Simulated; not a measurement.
# F₂H₃NSSi: a spread of methods and bases

Aim: run F₂H₃NSSi under a spread of inputs, and see what each costs and gives.

Program: an electronic-structure code, Gaussian basis. Level of theory: the settings change from run to run. These are calculated values, not measurements.

## Step 1: The relaxed structure

The geometry comes from an earlier relaxation with PBE0-D4 in a triple-zeta def2 set; it is a stationary point, not always the lowest conformer.

SMILES `N[Si](F)(F)S`, 8 atoms, charge 0, spin multiplicity 1.

Atoms are counted from 1 here; the program's logs count them from 0.

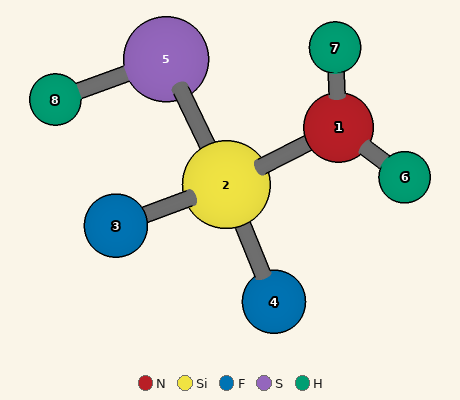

The geometry (nitrogen red, silicon yellow, fluorine blue, sulfur purple, hydrogen teal); atoms are numbered from 1 in the order of the file.

## Step 2: rPW86-PBE/ANO-RCC-VTZP

Options: atoms shaken by 0.15 Å, D4 dispersion, high accuracy.

File in.yaml:

```yaml
crystal:
  periodic: [false, false, false]
  atoms:
    - {symbol: N, position_ang: [0.232358, 1.391099, 0.573936]}
    - {symbol: Si, position_ang: [0.012646, -0.095963, -0.281019]}
    - {symbol: F, position_ang: [1.045988, -0.810433, -1.296968]}
    - {symbol: F, position_ang: [-1.350426, 0.374014, -1.477093]}
    - {symbol: S, position_ang: [-0.644397, -1.631875, 0.789448]}
    - {symbol: H, position_ang: [0.454592, 2.223084, -0.054615]}
    - {symbol: H, position_ang: [1.332691, 0.917386, 1.108881]}
    - {symbol: H, position_ang: [-0.312088, -2.518670, 0.514686]}
basis:
  gaussian: {orbitals: ANO-RCC-VTZP}
hamiltonian: {xc: {name: rPW86-PBE}, dispersion: d4}
accuracy: high
output: {forces: true}
```

Command:

```console
$ dft run in.yaml --threads 4 --pin off --events-out ev --progress --plain --max-ram 10444MiB
```

Standard output, shortened:

```text
Functional definition: rPW86-PBE
  name "rPW86-PBE"
  cite "Murray, Lee & Langreth, J. Chem. Theory Comput. 5, 2754 (2009) doi:10.1021/ct900365q"
  cite "Perdew, Burke & Ernzerhof, Phys. Rev. Lett. 77, 3865 (1996) doi:10.1103/PhysRevLett.77.3865"
  parent pbe
[...]
3775 factors; integrals over basis functions are off by at most 3.9e-9 eV
[...]
mean field -25771.38186489 eV, -947.0808150646 hartree, gradient 4.9e-8 eV, S^2 0.000000; 0 other end points of the search recorded, 0 dependent functions left out
[...]
reference -25771.38188365 eV, -947.0808157541 hartree; 29, 29 occupied and 171, 171 virtual orbitals, 3775 factors
Total energy: -25771.60725043 eV, -947.0890978304 hartree
Relativity: scalar
Atom 0 at     0.232358     1.391099     0.573936 Å, force     4.198401    -1.652139     0.995182 eV/Å
Atom 1 at     0.012646    -0.095963    -0.281019 Å, force    -2.811986     1.933854    -4.851845 eV/Å
Atom 2 at     1.045988    -0.810433    -1.296968 Å, force     0.710936     0.531936    -0.176735 eV/Å
Atom 3 at    -1.350426     0.374014    -1.477093 Å, force     2.550094    -0.723862     2.227973 eV/Å
Atom 4 at    -0.644397    -1.631875     0.789448 Å, force   -10.610061    21.364215    10.446210 eV/Å
Atom 5 at     0.454592     2.223084    -0.054615 Å, force     0.032507    -1.296630     0.992314 eV/Å
Atom 6 at     1.332691     0.917386     1.108881 Å, force    -3.430947     2.456621    -1.553765 eV/Å
Atom 7 at    -0.312088    -2.518670     0.514686 Å, force     9.361056   -22.613996    -8.079333 eV/Å
Dipole moment:     0.599883     0.028696     0.439019 e Å
```

It took 2.2 min on 4 threads of Arm Neoverse V1, shared host; peak memory 1.3 GiB.

Largest force 26.041 eV/Å, dipole 3.57 D.

## Step 3: RPBE/def2-TZVPP

Set apart from the defaults: multiplicity 3, atoms shaken by 0.15 Å.

File in.yaml:

```yaml
crystal:
  periodic: [false, false, false]
  atoms:
    - {symbol: N, position_ang: [0.468013, 1.019571, 0.280911]}
    - {symbol: Si, position_ang: [-0.284072, -0.075441, -0.566421]}
    - {symbol: F, position_ang: [1.024003, -1.035972, -1.375095]}
    - {symbol: F, position_ang: [-1.450940, 0.588973, -1.425349]}
    - {symbol: S, position_ang: [-0.837164, -1.609427, 1.063680]}
    - {symbol: H, position_ang: [0.477595, 2.263716, 0.178397]}
    - {symbol: H, position_ang: [1.054319, 1.089253, 1.237003]}
    - {symbol: H, position_ang: [-0.660239, -2.444487, 0.087701]}
basis:
  gaussian: {orbitals: def2-TZVPP}
magnetization: {spin_polarized: true, initial_magnetization: 2}
hamiltonian: {xc: {name: RPBE}}
output: {forces: true}
```

The command is unchanged.

Standard output, shortened:

```text
Functional definition: RPBE
  name "RPBE"
  cite "Hammer, Hansen & Nørskov, Phys. Rev. B 59, 7413 (1999) doi:10.1103/PhysRevB.59.7413"
  cite "Perdew, Burke & Ernzerhof, Phys. Rev. Lett. 77, 3865 (1996) doi:10.1103/PhysRevLett.77.3865"
[...]
1216 factors; their error is unknown
[...]
mean field -25685.30994426 eV, -943.9177303230 hartree, gradient 1.0e-5 eV, S^2 2.004703; 6 other end points of the search recorded, 0 dependent functions left out
[...]
reference -25685.30998390 eV, -943.9177317798 hartree; 30, 28 occupied and 189, 191 virtual orbitals, 1216 factors
Total energy: -25685.30998390 eV, -943.9177317798 hartree
Atom 0 at     0.468013     1.019571     0.280911 Å, force     4.528448     9.053476     5.703645 eV/Å
Atom 1 at    -0.284072    -0.075441    -0.566421 Å, force    -0.269818    -4.711571    -4.125791 eV/Å
Atom 2 at     1.024003    -1.035972    -1.375095 Å, force    -0.917025     0.852105     0.460807 eV/Å
Atom 3 at    -1.450940     0.588973    -1.425349 Å, force    -0.815258     1.289176    -0.995612 eV/Å
Atom 4 at    -0.837164    -1.609427     1.063680 Å, force    -0.925709    -0.507851     2.871853 eV/Å
Atom 5 at     0.477595     2.263716     0.178397 Å, force    -0.597797    -3.491488    -0.265129 eV/Å
Atom 6 at     1.054319     1.089253     1.237003 Å, force    -1.360294    -1.217095    -2.642912 eV/Å
Atom 7 at    -0.660239    -2.444487     0.087701 Å, force     0.357454    -1.266751    -1.006861 eV/Å
Dipole moment:    -0.040189     0.118540     0.584563 e Å
```

Run time: 11 s. Hardware: 4 threads of Arm Neoverse V1, shared host; peak memory 0.66 GiB.

Largest force 11.619 eV/Å, dipole 2.87 D, ⟨S²⟩ 2.005.

## Step 4: rPW86-PBE/def2-SVP

Options: multiplicity 3, a point charge of 2.00 e beside it.

File in.yaml:

```yaml
crystal:
  periodic: [false, false, false]
  atoms:
    - {symbol: N, position_ang: [0.464916, 1.231117, 0.449734]}
    - {symbol: Si, position_ang: [-0.123805, -0.106769, -0.375031]}
    - {symbol: F, position_ang: [0.920984, -0.886328, -1.284661]}
    - {symbol: F, position_ang: [-1.200493, 0.440661, -1.401767]}
    - {symbol: S, position_ang: [-0.883401, -1.490779, 1.017164]}
    - {symbol: H, position_ang: [0.440839, 2.155494, 0.054049]}
    - {symbol: H, position_ang: [1.078144, 1.152597, 1.241933]}
    - {symbol: H, position_ang: [-0.604984, -2.553194, 0.242779]}
basis:
  gaussian: {orbitals: def2-SVP, point_charges: [{charge: 2.00, position_ang: [5.461, 0.231, 0.814]}]}
magnetization: {spin_polarized: true, initial_magnetization: 2}
hamiltonian: {xc: {name: rPW86-PBE}}
```

Same command.

Standard output:

```text
Functional definition: rPW86-PBE
  name "rPW86-PBE"
  cite "Murray, Lee & Langreth, J. Chem. Theory Comput. 5, 2754 (2009) doi:10.1021/ct900365q"
  cite "Perdew, Burke & Ernzerhof, Phys. Rev. Lett. 77, 3865 (1996) doi:10.1103/PhysRevLett.77.3865"
  parent pbe
  exchange = rpw86_x
  correlation = pbe_c
1043 factors; their error is unknown
mean field evaluation 1: about -25686.7100 eV, gradient 6.0e1 eV
mean field evaluation 2: about -25536.4367 eV, gradient 1.4e2 eV
mean field evaluation 4: about -25686.1881 eV, gradient 4.5e1 eV
mean field evaluation 8: about -25698.7720 eV, gradient 1.8e1 eV
mean field evaluation 16: about -25702.2383 eV, gradient 3.7e-3 eV
mean field evaluation 32: about -25700.1355 eV, gradient 1.0e1 eV
mean field evaluation 64: about -25702.2003 eV, gradient 3.1e-6 eV
mean field -25702.23830054 eV, -944.5398359421 hartree, gradient 4.4e-6 eV, S^2 2.003384; 8 other end points of the search recorded, 0 dependent functions left out
reference -25702.23840147 eV, -944.5398396509 hartree; 30, 28 occupied and 63, 65 virtual orbitals, 1043 factors
Total energy: -25702.23840147 eV, -944.5398396509 hartree
```

Run time: 9.5 s. Hardware: 4 threads of Arm Neoverse V1, shared host; peak memory 0.31 GiB.

⟨S²⟩ 2.003.

## Step 5: r2SCAN0/6-31G

This run has multiplicity 3, density fitting with cc-pVTZ-jkfit, D3(BJ) dispersion, relativity set to none.

Changes to in.yaml since step 4:

```diff
@@ -12,4 +12,4 @@
 basis:
-  gaussian: {orbitals: def2-SVP, point_charges: [{charge: 2.00, position_ang: [5.461, 0.231, 0.814]}]}
+  gaussian: {orbitals: 6-31G, fitting: {mean_field: cc-pVTZ-jkfit}}
 magnetization: {spin_polarized: true, initial_magnetization: 2}
-hamiltonian: {xc: {name: rPW86-PBE}}
+hamiltonian: {xc: {name: r2SCAN0}, dispersion: d3bj, pseudopotentials: {relativity: none}}
```

Same command.

Standard output, shortened:

```text
Warning: the engine holds no damping parameters fitted to this dispersion correction and functional, so the run takes those fitted to r2scan0 beside the three-body term, which d3bj leaves out (hamiltonian.dispersion, under Limitations)
Functional definition: r2SCAN0
  name "r2SCAN0"
  cite "Bursch, Neugebauer, Ehlert & Grimme, J. Chem. Phys. 156, 134105 (2022) doi:10.1063/5.0086040"
  cite "Furness, Kaplan, Ning, Perdew & Sun, J. Phys. Chem. Lett. 11, 8208 (2020) doi:10.1021/acs.jpclett.0c02405"
  cite "Furness, Kaplan, Ning, Perdew & Sun, J. Phys. Chem. Lett. 11, 9248 (2020) doi:10.1021/acs.jpclett.0c03077"
  parent r2scan
[...]
569 factors; integrals over basis functions are off by at most 4.8e-3 eV
[...]
mean field -25672.71909415 eV, -943.4550251160 hartree, gradient 2.6e-6 eV, S^2 2.003199; 3 other end points of the search recorded, 0 dependent functions left out
reference -25672.71910302 eV, -943.4550254419 hartree; 30, 28 occupied and 29, 31 virtual orbitals, 569 factors
Total energy: -25672.77561418 eV, -943.4571021888 hartree
```

Wall time 4.1 s (4 threads of Arm Neoverse V1, shared host).

⟨S²⟩ 2.003.

## Step 6: BHLYP/aug-cc-pVDZ

This run has high accuracy.

Changes to in.yaml since step 5:

```diff
@@ -12,4 +12,5 @@
 basis:
-  gaussian: {orbitals: 6-31G, fitting: {mean_field: cc-pVTZ-jkfit}}
-magnetization: {spin_polarized: true, initial_magnetization: 2}
-hamiltonian: {xc: {name: r2SCAN0}, dispersion: d3bj, pseudopotentials: {relativity: none}}
+  gaussian: {orbitals: aug-cc-pVDZ}
+hamiltonian: {xc: {name: BHLYP}}
+accuracy: high
+output: {forces: true}
```

Launched as before.

Standard output, shortened:

```text
Functional definition: BHLYP
  name "BHLYP"
  cite "Becke, J. Chem. Phys. 98, 1372 (1993) doi:10.1063/1.464304"
  cite "Becke, Phys. Rev. A 38, 3098 (1988) doi:10.1103/PhysRevA.38.3098"
  cite "Lee, Yang & Parr, Phys. Rev. B 37, 785 (1988) doi:10.1103/PhysRevB.37.785"
[...]
3038 factors; integrals over basis functions are off by at most 3.8e-9 eV
[...]
mean field -25688.98593909 eV, -944.0528206413 hartree, gradient 3.5e-8 eV, S^2 0.000000; 0 other end points of the search recorded, 0 dependent functions left out
[...]
reference -25688.98597335 eV, -944.0528219006 hartree; 29, 29 occupied and 121, 121 virtual orbitals, 3038 factors
Total energy: -25688.98597335 eV, -944.0528219006 hartree
Atom 0 at     0.464916     1.231117     0.449734 Å, force     0.272627     0.586714     0.288136 eV/Å
Atom 1 at    -0.123805    -0.106769    -0.375031 Å, force    -0.046879    -0.025927     0.987184 eV/Å
Atom 2 at     0.920984    -0.886328    -1.284661 Å, force     0.652380    -0.497103    -0.642143 eV/Å
Atom 3 at    -1.200493     0.440661    -1.401767 Å, force    -0.677048     0.352859    -0.712366 eV/Å
Atom 4 at    -0.883401    -1.490779     1.017164 Å, force    -0.107424    -0.188616     0.157850 eV/Å
Atom 5 at     0.440839     2.155494     0.054049 Å, force     0.014785    -0.148356     0.044644 eV/Å
Atom 6 at     1.078144     1.152597     1.241933 Å, force    -0.097284     0.016946    -0.125475 eV/Å
Atom 7 at    -0.604984    -2.553194     0.242779 Å, force    -0.011156    -0.096517     0.002170 eV/Å
Dipole moment:     0.236535     0.189513     0.275014 e Å
```

Run time: 9 s. Hardware: 4 threads of Arm Neoverse V1, shared host; peak memory 0.77 GiB.

Largest force 1.044 eV/Å, dipole 1.97 D.

(Continued in part 2 of 2.)
